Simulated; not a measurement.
# Li9S3N (Pm-3m):V_S, thermodynamic levels from a 104-atom cell

Wanted: the transition levels of a vacancy in Li9S3N (Pm-3m), from a cell of 104 host atoms with 1 S taken out.

Program: an electronic-structure code. Level of theory: place-levels on PBEsol runs: charge-transition levels and formation energies with image-charge correction and potential alignment at the atomic sites. Results are calculated unless marked as measured.

### 1. Starting point

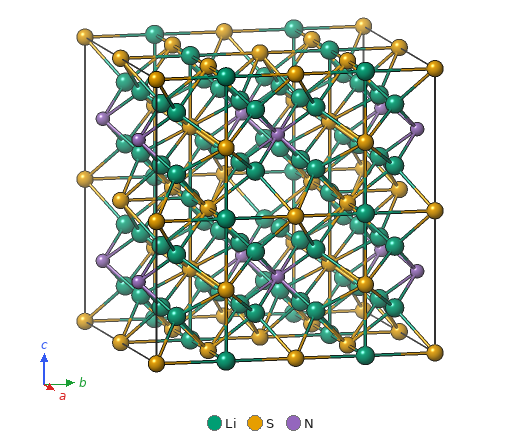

The starting structure, seen slightly off an axis (lithium teal, sulfur orange, nitrogen purple). Some periodic images of atoms are drawn too.

The cell holds 103 atoms: 72 Li, 23 S and 8 N. Its edges and angles: a = 10.909 Å, b = 10.909 Å, c = 10.909 Å, α = 90.0°, β = 90.0°, γ = 90.0°. It derives from Li9S3N (space group Pm-3m). Nearest the centre at fractional (0.250, 0.500, 0.750): Li16 at 2.48 Å, Li19 at 2.48 Å, Li44 at 2.48 Å, Li40 at 2.48 Å, Li48 at 2.48 Å, Li41 at 2.48 Å, Li17 at 2.48 Å, Li21 at 2.48 Å.

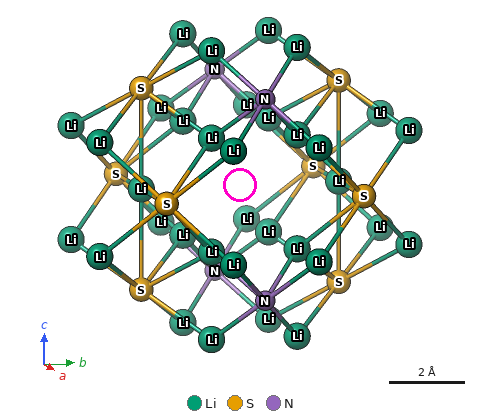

The atoms within 5 Å of the centre. A ring marks the centre wherever it is empty.

Screening for the image-charge correction: ε∞ = 4.54, ε0 = 11.18, from a response run on this crystal (DFPT, PBEsol) at that run's own cell.

The cell's shortest repeat is 10.9 Å.

### 2. The runs of each charge state

A transition level is the Fermi level at which two charge states cost the same, so each charge needs its own total energy, at its own relaxed structure.

Each atom starts 0.05 Å or so off its site in a random direction: a symmetric start keeps its symmetry, and would miss off-centre moves and Jahn–Teller distortions. Forces are taken at one point at (¼, ¼, ¼). The cell holds 1 electron more than the neutral one, with a uniform background that keeps it neutral on the whole. The electron count is odd, so at least one spin is unpaired; this run locks the moment at 1 μB.

The sampling was tested on the host first: at the k-points planned (1x1x1 shifted 0.25 0.25 0.25) its energy lies 0.000 eV an atom from the dense-mesh value, under the bound of 0.02 eV set for this test; that bounds the host's error, not the defect's.

One of the inputs; charge, spin and start change from state to state.

Input file qm1_M1.relax/input.yaml:

```yaml
crystal:
  lattice:
    - [5.45472802, 0.0, 0.0]
    - [0.0, 5.45472802, 0.0]
    - [0.0, 0.0, 5.45472802]
  atoms:
    - { symbol: Li, position: [0.78303726, 0.21696274, 0.78303726] }
    - { symbol: Li, position: [0.21696274, 0.21696274, 0.21696274] }
    - { symbol: Li, position: [0.78303726, 0.78303726, 0.78303726] }
    - { symbol: Li, position: [0.21696274, 0.78303726, 0.21696274] }
    - { symbol: Li, position: [0.78303726, 0.21696274, 0.21696274] }
    - { symbol: Li, position: [0.78303726, 0.78303726, 0.21696274] }
    - { symbol: Li, position: [0.5, 0.5, 0.5] }
    - { symbol: Li, position: [0.21696274, 0.78303726, 0.78303726] }
    - { symbol: Li, position: [0.21696274, 0.21696274, 0.78303726] }
    - { symbol: S, position: [0.5, 0.5, 0.0] }
    - { symbol: S, position: [0.0, 0.5, 0.5] }
    - { symbol: S, position: [0.5, 0.0, 0.5] }
    - { symbol: "N", position: [0.0, 0.0, 0.0] }
  supercell: [2, 2, 2]
  defects: [{ vacancy: 50 }]
total_charge: -1
basis:
  ecutwfc: 420
  xc_grid: 2
hamiltonian:
  xc: pbesol
kpoints:
  mp_grid: { grid: [1, 1, 1], shift: [0.25, 0.25, 0.25] }
magnetization:
  spin_polarized: true
  initial_magnetization: 1
  spin_locking: { lock_magnetization: hard }
scf:
  occupations: { method: fixed }
  max_iter: 60
output:
  forces: true
  charged_corrections: { epsilon: 4.54, static_epsilon: 11.18 }
relax:
  f_tol: 0.02
  max_steps: 80
  random_displacement: { amplitude: 0.05, seed: 3786 }
checkpoint:
  write: "../qm1_M1.relax.run"
  compress: false
  write_wavefunctions: true
  write_every: 100000
```

Run with:

```console
$ dft run input.yaml --threads 4 --pin off --max-ram 7536MiB --backend cpu --events-out ev --progress --plain --runs-dir out
```

The relaxed structure is kept and the sampling changed to a 2×2×2 shifted mesh.

The run of this state that the levels use, under PBEsol:

Input file qm1_M1.point/input.yaml:

```yaml
crystal:
  checkpoint: "../qm1_M1.relax.run"
  host: checkpoint
total_charge: -1
basis:
  ecutwfc: 420
  xc_grid: 2
hamiltonian:
  xc: pbesol
kpoints:
  mp_grid: { grid: [2, 2, 2], shift: [0.5, 0.5, 0.5] }
magnetization:
  spin_polarized: true
  initial_magnetization: 1
  spin_locking: { lock_magnetization: hard }
scf:
  occupations: { method: fermi_dirac, width: 0.01 }
  max_iter: 60
output:
  forces: true
  eigenvalues: true
  charged_corrections:
    epsilon: 4.54
    static_epsilon: 11.18
    defect_position: [0.25, 0.5, 0.75]
  eigenstates: { localisation: true }
  populations: true
  efg: {}
checkpoint:
  read: "../qm1_M1.relax.run"
  write: "../qm1_M1.point.run"
  compress: false
  write_wavefunctions: false
  write_every: 100000
```

Relaxations under PBEsol at one point at (¼, ¼, ¼); times on 4 threads of Intel Xeon 6975P-C (Granite Rapids), shared host:

```csv
charge,moment (μB),occupations,outcome,steps,largest displacement against the far atoms (Å),time
−1,1,fixed,converged,4,0.11,1.9 min
0,0,fixed,converged,4,0.12,51 s
+1,1,fixed,converged,4,0.18,1.8 min
+2,0,fixed,converged,5,0.26,67 s
```

Single points under PBEsol at a 2×2×2 shifted mesh; times on 4 threads of Intel Xeon 6975P-C (Granite Rapids), shared host:

| charge | moment (μB) | occupations | outcome | time |
| --- | --- | --- | --- | --- |
| −1 | 1 | fermi-dirac | converged | 4.9 min |
| 0 | 0 | fermi-dirac | converged | 1.7 min |
| +1 | 1 | fermi-dirac | converged | 3.6 min |
| +2 | 0 | fermi-dirac | converged | 1.7 min |

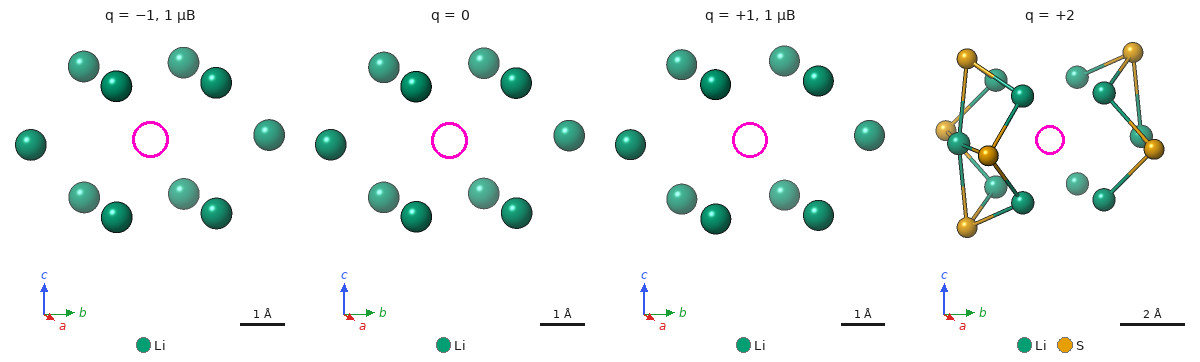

The structures near the centre after relaxation with PBEsol, by charge. A ring marks the centre wherever it is empty. Bonds to atoms that aren't drawn are left out.

Distances (Å) from the ideal centre to the nearest atoms after relaxation with PBEsol:

```csv
charge,moment (μB),1.,2.,3.,4.,5.,6.
−1,1,Li 2.45,Li 2.45,Li 2.46,Li 2.46,Li 2.46,Li 2.47
0,0,Li 2.45,Li 2.45,Li 2.46,Li 2.46,Li 2.47,Li 2.47
+1,1,Li 2.58,Li 2.58,Li 2.58,Li 2.59,Li 2.59,Li 2.59
+2,0,Li 2.73,Li 2.73,Li 2.74,Li 2.74,Li 2.74,Li 2.74
```

### 3. Levels against the band edges, PBEsol

A charged cell interacts with its images and the background, and its potential has another zero than the host's. place-levels removes the first by a point-charge model, screened by the static dielectric constant since the ions have relaxed around the charge, and the second by comparing potentials at atoms far from the defect.

The host is a run of the defect-free crystal in the same cutoffs, grids and k-points, so that basis and sampling errors cancel in part in the differences. Its band edges come from a run of the primitive cell that searches the zone for them. Chemical potentials are energies per atom of S (S12 rings, Pnnm, not the stable S8 form), run with the same functional and cutoff.

Input file levels.point.yaml:

```yaml
host:
  run: host.point.run
  levels_from: { run: edges.point.run }
states: [qm1_M1.point.run, q0.point.run, qp1_M1.point.run, qp2.point.run]
geometry_from:
  qm1_M1.point.run: qm1_M1.relax.run
  q0.point.run: q0.relax.run
  qp1_M1.point.run: qp1_M1.relax.run
  qp2.point.run: qp2.relax.run
  host.point.run: host.relax.run
chemical_potentials:
  S:
    energy: -884.879081
    dataset: "<sha256 of the dataset>"
epsilon: 4.54
static_epsilon: 11.18
vertical:
  - { from: qm1_M1.point.run, to: qm1_M1.point_neutral.run }
  - { from: qp1_M1.point.run, to: qp1_M1.point_neutral.run }
  - { from: qp2.point.run, to: qp2.point_neutral.run }
```

Run with:

```console
$ dft place-levels levels.point.yaml -- --threads 4 --pin off --max-ram 7536MiB
```

Numbers of over 12 decimals in the logs are rounded to 6 here.

The log of the run:

```text
[... repeated set-up lines and file paths are left out, and long positions are rounded to six places ...]
(+2/+1) 0.568 eV above the valence edge, 1.797 eV under the conduction edge
(+1/0) 1.260 eV above the valence edge, 1.105 eV under the conduction edge
(0/-1) 2.429 eV above the valence edge (+3.012 eV without the band-filling correction), in the conduction band
formation energy of charge +2: +2.807 eV with the Fermi level at the valence edge
formation energy of charge +1: +3.374 eV with the Fermi level at the valence edge
formation energy of charge 0: +4.635 eV with the Fermi level at the valence edge
formation energy of charge -1: +7.064 eV with the Fermi level at the valence edge
vertical -1 to 0: no energy, since no alignment is typed
  the change from vertical[0].from (qm1_M1.point.run) to vertical[0].to (qm1_M1.point_neutral.run): by its potential at epsilon 4.54 it is spread over the cell along a vector, with an rms radius of about 9.1 Å (5.3 5.3 5.3 Å across the planes of the cell's [...]
vertical +1 to 0: no energy, since no alignment is typed
  the change from vertical[1].from (qp1_M1.point.run) to vertical[1].to (qp1_M1.point_neutral.run): by its potential at epsilon 4.54 it stands at 0.250 0.500 0.750, with an rms radius of about 2.3 Å (1.3 1.4 1.3 Å across the planes of the cell's vectors); [...]
vertical +2 to 0: no energy, since no alignment is typed
  the change from vertical[2].from (qp2.point.run) to vertical[2].to (qp2.point_neutral.run): by its potential at epsilon 4.54 it stands at 0.250 0.500 0.750, with an rms radius of about 2.8 Å (1.6 1.6 1.6 Å across the planes of the cell's vectors); [...]
  edges by pbesol of host.levels_from (edges.point.run), its mesh sampled to repeats of 27.27 Å (the valence edge +0.075 eV and the conduction edge -0.572 eV from those of the host's own run), gap 2.365 eV; the host is sampled to repeats of 30.86 Å
  the defect's cells are sampled to repeats of 30.86 Å, like sampling
  charge +2: -38111.7159 eV with its correction of +0.343 eV, at epsilon 11.18, aligned at sites: -0.1636 eV, mean over 57 atomic sites at or beyond 5.45 Å from the defect at [0.2500, 0.5000, 0.7500], with -0.000256 for the charge's moments and without [...]
  charge +1: -38107.4629 eV with its correction of +0.004 eV, at epsilon 11.18, aligned at sites: -0.1631 eV, mean over 57 atomic sites at or beyond 5.45 Å from the defect at [0.2500, 0.5000, 0.7500], with -0.000119 for the charge's moments and without [...]
  charge 0: +0.000 eV for its dipole among its images, +0.000 omitted
  charge -1: -38095.8205 eV with its correction of +0.291 eV, at epsilon 11.18, aligned at sites: -0.1237 eV, mean over 57 atomic sites at or beyond 5.45 Å from the defect at [0.2500, 0.5000, 0.7500], with +0.000000 for the charge's moments and without [...]
  of states[3] (qp2.point.run): it parts from the run that its charge is read beside by 2 carriers, of which the mean alone is read, by its potential at epsilon 4.54, taken for that of held ions (one typed too small widens it): that is narrow, but one of them [...]
  of states[0] (qm1_M1.point.run): it parts from the run at its places by a charge that spreads by about 5.3 Å along one vector (1.9 Å or more is wide), by its potential at epsilon 4.54, taken for that of held ions (one typed too small widens it), where the [...]
  of vertical[0].from (qm1_M1.point.run): its displacements don't fall off away from the defect: farther atoms stand 0.01 Å off the host's places. [...]
  of vertical[0].to (qm1_M1.point_neutral.run): its displacements don't fall off away from the defect: farther atoms stand 0.01 Å off the host's places. [...]
  of vertical[2].from (qp2.point.run): its displacements don't fall off away from the defect: farther atoms stand 0.018 Å off the host's places. [...]
  of vertical[2].to (qp2.point_neutral.run): its displacements don't fall off away from the defect: farther atoms stand 0.018 Å off the host's places. [...]
```

Elapsed: 0.48 s, on 4 threads of Intel Xeon 6975P-C (Granite Rapids), shared host.

Under PBEsol the gap is 2.37 eV, (+2/+1) 0.57, (+1/0) 1.26, (0/−1) 2.43 (outside the gap) (with band filling) eV.

Levels between the charges placed, in eV above the valence top:

```csv
,gap (eV),(+2/+1),(+1/0),(0/−1)
PBEsol,2.37,0.57,1.26,2.43
```

Corrections by state:

```
charge  moment (μB)  image terms and alignment (eV)  band filling (eV)  ε used  over the lowest of its charge, as the program ranks them, band filling apart (eV)
    +2          0.0                           0.343                  -   11.18                                                                              0.000
    +1          1.0                           0.004                  -   11.18                                                                              0.000
     0          0.0                           0.000                  -       -                                                                              0.000
    −1          1.0                           0.291             -0.583   11.18                                                                              0.000
```

The charged structures listed were also run neutral, and place-levels reads from each pair, by the potential or the spins, how wide the charge is by which they differ; that can be the carrier of either run.

| charge | rms radius (Å) | spread where it is widest against the cell (Å) | wide from (Å) | reading |
| --- | --- | --- | --- | --- |
| +2 | 2.8 | 1.61 | 1.89 | narrow |
| +1 | 2.3 | 1.40 | 1.89 | narrow |
| −1 | 9.1 | 5.27 | 1.89 | wide |

The neutral runs of these pairs need not share the spin of the lowest neutral state, and very wide values only mean spread over the cell.

From the program's caveats on the states, each cut to its opening words:

- charge +2: it parts from the run that its charge is read beside by 2 carriers, of which the mean alone is read, by its potential at epsilon 4.54, taken for that of held [...]
- charge +2: its displacements don't fall off away from the defect: farther atoms stand 0.018 Å off the host's places
- charge −1 (1 μB): it parts from the run at its places by a charge that spreads by about 5.3 Å along one vector (1.9 Å or more is wide), by its potential at epsilon 4.54, taken [...]
- charge −1 (1 μB): a band-filling correction moves a carrier to the host's band edge, which changes its energy by -0.583 eV
- charge −1 (1 μB): its displacements don't fall off away from the defect: farther atoms stand 0.01 Å off the host's places

Chemical potentials of the elements' reference phases, run alike. Formation energy by charge state (elemental references; gap 2.37 eV):

```
charge  at valence top (eV)  at conduction bottom (eV)  correction included (eV)
    +2                 2.81                       7.54                      0.34
    +1                 3.37                       5.74                      0.00
     0                 4.63                       4.63                      0.00
    −1                 7.06                       4.70                     -0.29
```

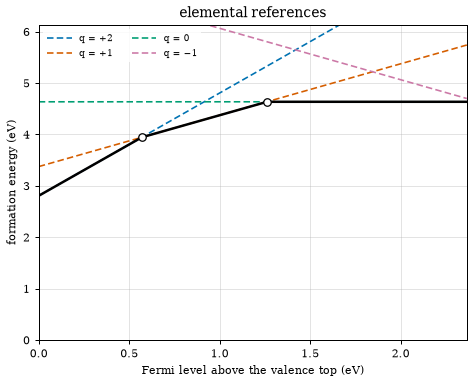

Formation energy against Fermi level; the thick line follows the lowest charge state and circles mark the transition levels.

### 4. The same at the relaxations' own k-points

The relaxations' own energies give the levels at their sampling, for comparison.

Input file levels.relax_mesh.yaml:

```yaml
host:
  run: host.relax.run
  levels_from: { run: edges.relax.run }
states: [qm1_M1.relax.run, q0.relax.run, qp1_M1.relax.run, qp2.relax.run]
chemical_potentials:
  S:
    energy: -884.879081
    dataset: "<sha256 of the dataset>"
```

Run with:

```console
$ dft place-levels levels.relax_mesh.yaml -- --threads 4 --pin off --max-ram 7536MiB
```

The log of the run:

```text
(+2/+1) 0.569 eV above the valence edge, 1.796 eV under the conduction edge
(+1/0) 1.260 eV above the valence edge, 1.105 eV under the conduction edge
[...]
formation energy of charge +2: +2.805 eV with the Fermi level at the valence edge
formation energy of charge +1: +3.374 eV with the Fermi level at the valence edge
formation energy of charge 0: +4.634 eV with the Fermi level at the valence edge
formation energy of charge -1: +7.064 eV with the Fermi level at the valence edge
  edges by pbesol of host.levels_from (edges.relax.run), its mesh sampled to repeats of 27.27 Å (the valence edge +0.075 eV and the conduction edge -0.572 eV from those of the host's own run), gap 2.365 eV; the host is sampled to repeats of 15.43 Å
[... the lines on each state left out ...]
```

Elapsed: 0.27 s, on 4 threads.

Levels between neighbouring charges, in eV above the valence top:

|  | gap (eV) | (+2/+1) | (+1/0) | (0/−1) |
| --- | --- | --- | --- | --- |
| one point at (¼, ¼, ¼) | 2.37 | 0.57 | 1.26 | 2.43 |
| a 2×2×2 shifted mesh | 2.37 | 0.57 | 1.26 | 2.43 |

Going from one point at (¼, ¼, ¼) to a 2×2×2 shifted mesh moves the levels that carry no band-filling term by up to 0.00 eV and formation energies against the elements by up to 0.00 eV; band-filling terms, which differ between samplings, are in these energies.

### 5. place-levels, LDA

LDA on the same structure is run to see how far the result rests on the functional, though not on the errors that semilocal functionals share; the sampling changes too, to one point at (¼, ¼, ¼), so differences hold both changes.

Input file qm1_M1.lda/input.yaml:

```yaml
crystal:
  checkpoint: "../qm1_M1.relax.run"
  host: checkpoint
total_charge: -1
basis:
  ecutwfc: 420
  xc_grid: 2
hamiltonian:
  xc: lda
kpoints:
  mp_grid: { grid: [1, 1, 1], shift: [0.25, 0.25, 0.25] }
magnetization:
  spin_polarized: true
  initial_magnetization: 1
  spin_locking: { lock_magnetization: hard }
scf:
  occupations: { method: fermi_dirac, width: 0.01 }
  max_iter: 60
output:
  forces: true
  eigenvalues: true
  charged_corrections:
    epsilon: 4.54
    static_epsilon: 11.18
    defect_position: [0.25, 0.5, 0.75]
checkpoint:
  write: "../qm1_M1.lda.run"
  compress: false
  write_wavefunctions: false
  write_every: 100000
```

The job ended after 41 s (4 threads; peak memory 3.8 GiB).

Input file levels.lda.yaml:

```yaml
host:
  run: host.lda.run
  levels_from: { run: edges.lda.run }
states: [qm1_M1.lda.run, q0.lda.run, qp1_M1.lda.run, qp2.lda.run]
geometry_from:
  qm1_M1.lda.run: qm1_M1.relax.run
  q0.lda.run: q0.relax.run
  qp1_M1.lda.run: qp1_M1.relax.run
  qp2.lda.run: qp2.relax.run
  host.lda.run: host.relax.run
chemical_potentials:
  S:
    energy: -869.479588
    dataset: "<sha256 of the dataset>"
```

Run with:

```console
$ dft place-levels levels.lda.yaml -- --threads 4 --pin off --max-ram 7536MiB
```

The log of the run:

```text
(+2/+1) 0.778 eV above the valence edge, 1.585 eV under the conduction edge
(+1/0) 1.293 eV above the valence edge, 1.070 eV under the conduction edge
[...]
formation energy of charge +2: +2.753 eV with the Fermi level at the valence edge
formation energy of charge +1: +3.532 eV with the Fermi level at the valence edge
formation energy of charge 0: +4.825 eV with the Fermi level at the valence edge
formation energy of charge -1: +7.222 eV with the Fermi level at the valence edge
  edges by lda of host.levels_from (edges.lda.run), its mesh sampled to repeats of 27.27 Å (the valence edge +0.076 eV and the conduction edge -0.571 eV from those of the host's own run), gap 2.363 eV; the host is sampled to repeats of 15.43 Å
[... the lines on each state left out ...]
```

The job ended after 0.26 s (4 threads).

Under LDA the gap is 2.36 eV, (+2/+1) 0.78, (+1/0) 1.29, (0/−1) 2.40 (outside the gap) (with band filling) eV.

### 6. Side by side

Levels between neighbouring charges, in eV above each run's own valence top:

|  | gap (eV) | (+2/+1) | (+1/0) | (0/−1) | CPU time a state at this stage (restarts are quicker than cold starts) |
| --- | --- | --- | --- | --- | --- |
| PBEsol, 2×2×2 shifted mesh | 2.37 | 0.57 | 1.26 | 2.43 | 11 min |
| LDA on PBEsol structures, (¼, ¼, ¼) | 2.36 | 0.78 | 1.29 | 2.40 | 99 s |

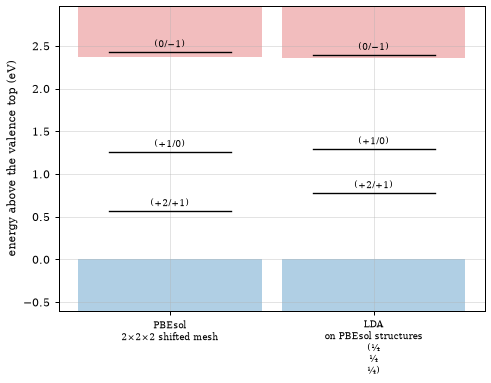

Levels between stable charges at each rung, each against its own band edges (shaded).

### 7. Results

| Quantity | Value |
| --- | --- |
| gap of the host | 2.37 eV (PBEsol) |
| level (plus 2/plus 1) | 0.57 eV above the valence top |
| level (plus 1/0) | 1.26 eV above the valence top |
| level (0/minus 1) | 2.43 eV above the valence top, past the conduction bottom (3.01 eV above the valence top without the band-filling term) |
| lowest of the charges placed, just above the valence top (0.02 eV) | +2 |
| lowest of the charges placed, just below the conduction bottom (0.02 eV) | 0 |
| lowest formation energy at mid-gap of the charges run, elemental references | 4.56 eV |

**Reading.** Of the charges placed (−1, 0, +1 and +2), the lowest changes at 0.57 eV (+2/+1) and 1.26 eV (+1/0) above the valence top, in a gap of 2.37 eV. Charges above +2 were not placed, so these runs say nothing of levels that involve them. States placed: +2 at 0 μB; +1 at 1 μB; 0 at 0 μB; −1 at 1 μB. Other spin states or structures, where not listed, weren't placed. The program finds carriers beyond a band edge of the host and adds a band-filling term at charge −1 (-0.58 eV); steps to such a charge show no bound level, and a defect level inside a band would be read the same way. Going from one point at (¼, ¼, ¼) to a 2×2×2 shifted mesh moves the levels that carry no band-filling term by up to 0.00 eV and formation energies against the elements by up to 0.00 eV; band-filling terms, which differ between samplings, are in these energies. Keep in mind: PBEsol makes the gap too small and tends to spread out bound carriers; where a gas molecule sets a chemical potential or the host's formation energy, its binding is uncorrected.

[Logs are printed without paths, hosts, clocks, repeated set-up lines and the standing remarks that a program may print on its own settings, such as how far it seeks lower states.]

[Hosts, paths, dates, database ids (printed as entryN), source tags and the programs' standing remarks are cut or masked in the printed files.]

[Where a table of states has a column of steps, it counts the stored structures, which are thinned; the runs took as many ionic steps or more.]

[A defect's name tells the site on which it was built; relaxed atoms can leave that site.]

[For some hosts the program warned that the k-mesh of the response run may be too coarse for force constants and the static dielectric constant; such warnings are not shown here.]
